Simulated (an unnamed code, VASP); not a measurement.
## SmS in two plane-wave programs

Aim: how closely do two programs agree when they are given the same cell, functional and k mesh?

Calculated with the unnamed code; plane waves, with VASP 6.6.1 beside it; zone-centre phonons at LDA, DFT+U.

In doubt: a part-filled 4f shell, where there is one, can sit in one of many states, so energies may not be the lowest and differences between runs may mislead; derivatives with an open 4f shell can jump between states, which bears on forces and vibrations.

## (1) Starting point

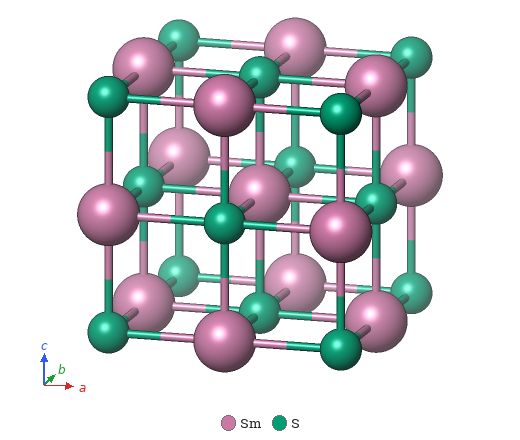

The cell as given, slightly off an axis (samarium pink, sulfur teal). This picture shows the conventional cell, with its axes. Some periodic images of atoms are drawn too.

## (2) VASP: zone-centre phonons, LDA, DFT+U

Second derivatives magnify differences that forces hide, and they need a tight electronic threshold.

Lines of VASP's logs that name or quote its potential files are left out.

INCAR reads:

```
SYSTEM = SmS
PREC = Accurate
ENCUT = 450
EDIFF = 1E-08
NELM = 150
ISMEAR = 0
SIGMA = 0.05
LREAL = .FALSE.
ALGO = Normal
GGA = CA
NBANDS = 21
ISPIN = 2
MAGMOM = 5 0
LDAU = .TRUE.
LDAUTYPE = 2
LDAUL = 3 -1
LDAUU = 6 0
LDAUJ = 0 0
LDAUPRINT = 1
LASPH = .TRUE.
LMAXMIX = 6
AMIX = 0.2
BMIX = 1E-04
AMIX_MAG = 0.8
BMIX_MAG = 1E-04
LORBIT = 11
LWAVE = .FALSE.
LCHARG = .FALSE.
KPAR = 4
IBRION = 6
NFREE = 2
POTIM = 0.015
NSW = 1
ISIF = 2
```

POSCAR reads:

```
SmS
1.0
    0.0000000000      2.8310008525      2.8310008525
    2.8310008525      0.0000000000      2.8310008525
    2.8310008525      2.8310008525      0.0000000000
Sm S
1 1
Direct
    0.5000000000      0.5000000000      0.5000000000
    0.0000000000      0.0000000000      0.0000000000
```

KPOINTS reads:

```
Automatic mesh
0
Gamma
10 10 10
0 0 0
```

PAW data sets: Sm and S (PBE family, release 64).

On the command line:

```
mpirun -np 4 vasp_std
```

Numbers of over 12 decimals in the logs are rounded to 6 here.

The log of the run:

```text
[banner, memory and clock lines left out]
running    4 mpi-ranks, on    1 nodes
 distrk:  each k-point on    1 cores,    4 groups
 distr:  one band on    1 cores,    1 groups

 POSCAR found type information on POSCAR SmS
 POSCAR found :  2 types and       2 ions
|                                                                             |
|               ----> ADVICE to this user running VASP <----                  |
|                                                                             |
|     You enforced a specific xc type in the INCAR file but a different       |
|     [... a line on the potential file left out ...]
|     I HOPE YOU KNOW WHAT YOU ARE DOING!                                     |
|                                                                             |

 LDA part: xc-table for (Slater(with rela. corr.)+CA(PZ))
 , standard interpolation
 POSCAR, INCAR and KPOINTS ok, starting setup
 FFT: planning ... GRIDC
 FFT: planning ... GRID_SOFT
 FFT: planning ... GRID
 WAVECAR not read
 entering main loop
       N       E                     dE             d eps       ncg     rms          rms(c)
DAV:   1     0.130322603152E+03    0.13032E+03   -0.71434E+03  5314   0.345E+03
DAV:   2     0.811603918379E+01   -0.12221E+03   -0.10961E+03  5131   0.347E+02
DAV:   3    -0.850504002434E+01   -0.16621E+02   -0.16219E+02  6497   0.104E+02
DAV:   4    -0.104601718775E+02   -0.19551E+01   -0.19042E+01  7237   0.253E+01
DAV:   5    -0.105660472851E+02   -0.10588E+00   -0.10556E+00  6478   0.649E+00    0.332E+01
DAV:   6    -0.155649557028E+02   -0.49989E+01   -0.94213E+00  6463   0.431E+01    0.261E+01
DAV:   7    -0.156120776884E+02   -0.47122E-01   -0.14436E+00  5133   0.228E+01    0.184E+01
DAV:   8    -0.168576043266E+02   -0.12455E+01   -0.47806E+00  7095   0.258E+01    0.121E+01
DAV:   9    -0.171525864608E+02   -0.29498E+00   -0.24289E-01  7135   0.810E+00    0.808E+00
DAV:  10    -0.173182512353E+02   -0.16566E+00   -0.32839E-02  6621   0.441E+00    0.430E+00
DAV:  11    -0.173683768806E+02   -0.50126E-01   -0.22061E-02  7116   0.239E+00    0.159E+00
DAV:  12    -0.173823372266E+02   -0.13960E-01   -0.10467E-02  6802   0.176E+00    0.549E-01
DAV:  13    -0.173835542718E+02   -0.12170E-02   -0.13427E-03  7151   0.380E-01    0.474E-01
DAV:  14    -0.173856058615E+02   -0.20516E-02   -0.29315E-04  6975   0.250E-01    0.260E-01
DAV:  15    -0.173861453872E+02   -0.53953E-03   -0.58612E-05  7153   0.896E-02    0.159E-01
DAV:  16    -0.173864432249E+02   -0.29784E-03   -0.92010E-05  6861   0.169E-01    0.112E-01
DAV:  17    -0.173864944898E+02   -0.51265E-04   -0.17426E-05  7207   0.454E-02    0.749E-02
DAV:  18    -0.173864970941E+02   -0.26043E-05   -0.12525E-06  7419   0.117E-02    0.555E-02
DAV:  19    -0.173864961043E+02    0.98978E-06   -0.23436E-07  7455   0.763E-03    0.341E-02
DAV:  20    -0.173865006548E+02   -0.45505E-05   -0.54005E-07  6594   0.128E-02    0.451E-03
DAV:  21    -0.173865006925E+02   -0.37669E-07   -0.43351E-08  6099   0.329E-03    0.131E-03
DAV:  22    -0.173865006894E+02    0.30859E-08   -0.13284E-08  4053   0.120E-03
   1 F= -.17386501E+02 E0= -.17386227E+02  d E =-.547776E-03  mag=     5.9701
[...]
2 F= -.17385913E+02 E0= -.17385642E+02  d E =-.541295E-03  mag=     5.9703
[...]
3 F= -.17385913E+02 E0= -.17385642E+02  d E =-.541272E-03  mag=     5.9703
[...]
4 F= -.17385914E+02 E0= -.17385643E+02  d E =-.541285E-03  mag=     5.9703
 Finite differences progress:
  Degree of freedom:   2/  2
  Displacement:        1/  2
  Total:               3/  4
 bond charge predicted
       N       E                     dE             d eps       ncg     rms          rms(c)
DAV:   1    -0.173813048860E+02    0.46092E-02   -0.62762E-01  8653   0.277E+00    0.258E-01
DAV:   2    -0.173862080307E+02   -0.49031E-02   -0.51613E-02 14922   0.192E+00    0.149E-01
DAV:   3    -0.173860680957E+02    0.13993E-03   -0.74371E-04 11812   0.136E-01    0.113E-01
DAV:   4    -0.173859152554E+02    0.15284E-03   -0.72487E-04 13080   0.145E-01    0.465E-02
DAV:   5    -0.173859181187E+02   -0.28633E-05   -0.12258E-04 12208   0.622E-02    0.398E-02
DAV:   6    -0.173859176890E+02    0.42972E-06   -0.17382E-05 16079   0.288E-02    0.258E-02
DAV:   7    -0.173859138834E+02    0.38056E-05   -0.10508E-05 13965   0.217E-02    0.841E-03
DAV:   8    -0.173859141214E+02   -0.23804E-06   -0.23337E-06 12544   0.889E-03    0.473E-03
DAV:   9    -0.173859140613E+02    0.60098E-07   -0.36063E-07 15138   0.389E-03    0.312E-03
DAV:  10    -0.173859140684E+02   -0.71273E-08   -0.91192E-08 12834   0.201E-03
   5 F= -.17385914E+02 E0= -.17385643E+02  d E =-.541274E-03  mag=     5.9703
 Finite differences progress:
  Degree of freedom:   2/  2
  Displacement:        2/  2
  Total:               4/  4
```

Parts of OUTCAR (step 2):

```text
ion  position               nearest neighbor table
   1  0.500  0.500  0.500-   2 2.83   2 2.83   2 2.83   2 2.83   2 2.83   2 2.83
   2  0.000  0.000  0.000-   1 2.83   1 2.83   1 2.83   1 2.83   1 2.83   1 2.83

  LATTYP: Found a face centered cubic cell.
 ALAT       =     5.6620017050

 Subroutine GETGRP returns: Found 48 space group operations
 (whereof 48 operations were pure point group operations)

The static configuration has the point symmetry O_h .

 Found     47 irreducible k-points:

   k-points           NKPTS =     47   k-points in BZ     NKDIM =     47   number of bands    NBANDS=     21

   dimension x,y,z NGX =    28 NGY =   28 NGZ =   28
   dimension x,y,z NGXF=    56 NGYF=   56 NGZF=   56

   ENCUT  =  450.0 eV  33.07 Ry    5.75 a.u.   6.92  6.92  6.92*2*pi/ulx,y,z

   NELECT =      22.0000    total number of electrons

 k-points in reciprocal lattice and weights: Automatic mesh
   0.00000000  0.00000000  0.00000000       0.001
   0.10000000  0.00000000  0.00000000       0.008
   0.20000000  0.00000000  0.00000000       0.008
   0.30000000  0.00000000  0.00000000       0.008
   0.40000000  0.00000000  0.00000000       0.008
   0.50000000  0.00000000  0.00000000       0.004
   0.10000000  0.10000000  0.00000000       0.006
   0.20000000  0.10000000  0.00000000       0.024
   0.30000000  0.10000000  0.00000000       0.024
[...]
-0.30000000  0.40000000  0.20000000       0.024
  -0.30000000  0.50000000  0.20000000       0.012

atom =   1  type =  1  l = 3

 onsite density matrix

spin component  1

  0.9471  0.0000 -0.0133 -0.0000  0.0000 -0.0000 -0.0000
  0.0000  0.0007  0.0000  0.0000  0.0000  0.0000 -0.0000
 -0.0133  0.0000  0.9540 -0.0000 -0.0000 -0.0000 -0.0000
 -0.0000  0.0000 -0.0000  0.9368 -0.0000  0.0000 -0.0000
  0.0000  0.0000 -0.0000 -0.0000  0.9540  0.0000  0.0133
 -0.0000  0.0000 -0.0000  0.0000  0.0000  0.9642 -0.0000
 -0.0000 -0.0000 -0.0000 -0.0000  0.0133 -0.0000  0.9471

spin component  2

  0.0032 -0.0000  0.0015  0.0000 -0.0000 -0.0000  0.0000
 -0.0000  0.0001  0.0000 -0.0000 -0.0000  0.0000  0.0000
  0.0015  0.0000  0.0024  0.0000 -0.0000  0.0000  0.0000
  0.0000 -0.0000  0.0000  0.0044  0.0000 -0.0000 -0.0000
 -0.0000 -0.0000 -0.0000  0.0000  0.0024 -0.0000 -0.0015
 -0.0000  0.0000  0.0000 -0.0000 -0.0000  0.0013  0.0000
  0.0000  0.0000  0.0000 -0.0000 -0.0015  0.0000  0.0032

 occupancies and eigenvectors

  o =  0.0001  v =  0.0000  0.0000  0.0000  0.0000  0.0000  0.0000  0.0000 -0.0000 -1.0000  0.0000 -0.0000  0.0000 -0.0000  0.0000      0.0000  0.0000  0.0000  0.0000  0.0000  0.0000  0.0000  0.0000  0.0000  0.0000  0.0000  0.0000  0.0000  0.0000
  o =  0.0007  v = -0.0000  1.0000  0.0000 -0.0000 -0.0000 -0.0000  0.0000  0.0000  0.0000  0.0000  0.0000  0.0000  0.0000  0.0000      0.0000  0.0000  0.0000  0.0000  0.0000  0.0000  0.0000  0.0000  0.0000  0.0000  0.0000  0.0000  0.0000  0.0000
  o =  0.0013  v =  0.0000  0.0000  0.0000  0.0000  0.0000  0.0000  0.0000 -0.0000  0.0000  0.0000  0.0000  0.7906  0.0000  0.6124      0.0000  0.0000  0.0000  0.0000  0.0000  0.0000  0.0000  0.0000  0.0000  0.0000  0.0000  0.0000  0.0000  0.0000
[...]
8       2.0098      1.00000
      9       3.7410      1.00000
     10       3.7411      1.00000
     11       3.7411      1.00000
     12       4.8217      0.00000
     13       4.8217      0.00000
     14       4.8218      0.00000
     15       6.0248      0.00000
     16       6.0263      0.00000
    ...

 k-point     2 :       0.1000    0.0000    0.0000
  band No.  band energies     occupation
    ...
      8       1.8809      1.00000
      9       3.7154      1.00000
     10       3.7155      1.00000
     11       3.7417      1.00000
     12       4.5427      0.79668
     13       4.6046      0.17900
     14       4.6057      0.17099
     15       6.1628      0.00000
     16       6.2686      0.00000
     17       6.2688      0.00000
    ...

 k-point     3 :       0.2000    0.0000    0.0000
  band No.  band energies     occupation
    ...
     10       3.6604      1.00000
     11       3.7433      1.00000
     12       4.2272      1.00000
     13       4.3128      1.00000
     14       4.3130      1.00000
     15       6.3965      0.00000
     16       6.8735      0.00000
     17       6.8735      0.00000
     18       8.7023      0.00000
     19       8.8511      0.00000
    ...

 k-point     4 :       0.3000    0.0000    0.0000
  band No.  band energies     occupation
    ...
     10       3.6082      1.00000
     11       3.7454      1.00000
     12       4.0569      1.00000
     13       4.1393      1.00000
     14       4.1394      1.00000
     15       6.8478      0.00000
     16       7.7535      0.00000
     17       7.7536      0.00000
     18       9.3908      0.00000
     19       9.7789      0.00000
    ...

 k-point     5 :       0.4000    0.0000    0.0000
  band No.  band energies     occupation
    ...
     10       3.5744      1.00000
     11       3.7471      1.00000
     12       3.9837      1.00000
     13       4.0572      1.00000
     14       4.0573      1.00000
     15       7.5799      0.00000
     16       8.7595      0.00000
     17       8.7596      0.00000
     18       9.4010      0.00000
     19       9.8785      0.00000
    ...

 k-point     6 :       0.5000    0.0000    0.0000
  band No.  band energies     occupation
    ...
     10       3.5631      1.00000
     11       3.7478      1.00000
     12       3.9647      1.00000
     13       4.0334      1.00000
     14       4.0335      1.00000
     15       8.3045      0.00000
     16       8.9213      0.00000
     17       9.3377      0.00000
     18       9.3381      0.00000
     19       9.7250      0.00000
    ...

 spin component 2
 k-point     1 :       0.0000    0.0000    0.0000
  band No.  band energies     occupation
    ...
      4     -11.6787      1.00000
      5      -8.6185      1.00000
      6       2.6249      1.00000
      7       2.6249      1.00000
      8       2.6252      1.00000
      9       6.5656      0.00000
     10       6.5664      0.00000
     11       6.5664      0.00000
     12       7.3368      0.00000
     13       7.8114      0.00000
    ...

  Total        1.4402330      1.4323983      1.4323983      0.0000000      0.0000000     -0.0000000
  in kB       50.8502799     50.5736591     50.5736591      0.0000000      0.0000000     -0.0000000
  external PRESSURE =      50.6658660 kB  Pullay stress =       0.0000000 kB

  energy-cutoff  :      450.00
  volume of cell :       45.38
      direct lattice vectors                 reciprocal lattice vectors
     0.000000000  2.831000852  2.831000852    -0.176615984  0.176615984  0.176615984
     2.831000852  0.000000000  2.831000852     0.176615984 -0.176615984  0.176615984
     2.831000852  2.831000852  0.000000000     0.176615984  0.176615984 -0.176615984

 POSITION                                       TOTAL-FORCE (eV/Angst)
 -----------------------------------------------------------------------------------
      2.83100      2.83100      2.83100        -0.078151      0.000000      0.000000
     -0.01500      0.00000      0.00000         0.078151      0.000000      0.000000
 -----------------------------------------------------------------------------------
    total drift:                               -0.000079      0.000000      0.000000

  FREE ENERGIE OF THE ION-ELECTRON SYSTEM (eV)
  ---------------------------------------------------
  free  energy   TOTEN  =       -17.3859140684 eV

  energy  without entropy=      -17.3853727942  energy(sigma->0) =      -17.38564343

 Eigenvectors and eigenvalues of the dynamical matrix
 ----------------------------------------------------

   1 f  =    6.943701 THz    43.628559 2PiTHz  231.616929 cm-1    28.716826 meV
             X         Y         Z           dx          dy          dz
      2.831001  2.831001  2.831001     0.418941    0.000000   -0.000000
      0.000000  0.000000  0.000000    -0.908014    0.000000   -0.000000

   2 f  =    6.943701 THz    43.628559 2PiTHz  231.616929 cm-1    28.716826 meV
             X         Y         Z           dx          dy          dz
      2.831001  2.831001  2.831001     0.000000    0.418941   -0.000000
      0.000000  0.000000  0.000000     0.000000   -0.908014   -0.000000

   3 f  =    6.943701 THz    43.628559 2PiTHz  231.616929 cm-1    28.716826 meV
             X         Y         Z           dx          dy          dz
      2.831001  2.831001  2.831001     0.000000    0.000000   -0.418941
      0.000000  0.000000  0.000000     0.000000    0.000000    0.908014

   4 f/i=    0.002411 THz     0.015146 2PiTHz    0.080407 cm-1     0.009969 meV
             X         Y         Z           dx          dy          dz
      2.831001  2.831001  2.831001    -0.235828   -0.318768   -0.816861
      0.000000  0.000000  0.000000    -0.108806   -0.147073   -0.376884

   5 f/i=    0.002411 THz     0.015146 2PiTHz    0.080407 cm-1     0.009969 meV
             X         Y         Z           dx          dy          dz
      2.831001  2.831001  2.831001     0.252757   -0.834696    0.252757
      0.000000  0.000000  0.000000     0.116617   -0.385113    0.116617

   6 f/i=    0.002411 THz     0.015146 2PiTHz    0.080407 cm-1     0.009969 meV
             X         Y         Z           dx          dy          dz
      2.831001  2.831001  2.831001     0.839636    0.161738   -0.305518
      0.000000  0.000000  0.000000     0.387392    0.074623   -0.140961

 ELASTIC MODULI CONTR FROM IONIC RELAXATION (kBar)
 Direction    XX          YY          ZZ          XY          YZ          ZX
 --------------------------------------------------------------------------------
 XX           0.0000      0.0000      0.0000      0.0000      0.0000      0.0000
 YY           0.0000      0.0000      0.0000      0.0000      0.0000      0.0000
 ZZ           0.0000      0.0000      0.0000      0.0000      0.0000      0.0000
 XY           0.0000      0.0000      0.0000      0.0000      0.0000      0.0000
 YZ           0.0000      0.0000      0.0000      0.0000      0.0000      0.0000
 ZX           0.0000      0.0000      0.0000      0.0000      0.0000      0.0000
 --------------------------------------------------------------------------------

 total charge
# of ion       s       p       d       f       tot
--------------------------------------------------
    1        2.021   5.659   0.381   5.712  13.773
    2        1.314   2.450   0.000   0.000   3.764
--------------------------------------------------
tot          3.336   8.109   0.381   5.712  17.537

 magnetization (x)
# of ion       s       p       d       f       tot
--------------------------------------------------
    1       -0.011  -0.069   0.076   5.679   5.675
    2       -0.008  -0.062   0.000   0.000  -0.070
--------------------------------------------------
tot         -0.019  -0.131   0.076   5.679   5.605

[... 5 further parts left out ...]
```

(Continued in part 2 of 2.)

[Lines on the potential files, build, host, timing and source positions are cut from VASP's logs without a mark.]

[Logs are printed without paths, hosts, clocks, repeated set-up lines and the standing remarks that a program may print on its own settings, such as how far it seeks lower states.]

[Hosts, paths, dates, database ids (printed as entryN), source tags and the programs' standing remarks are cut or masked in the printed files.]
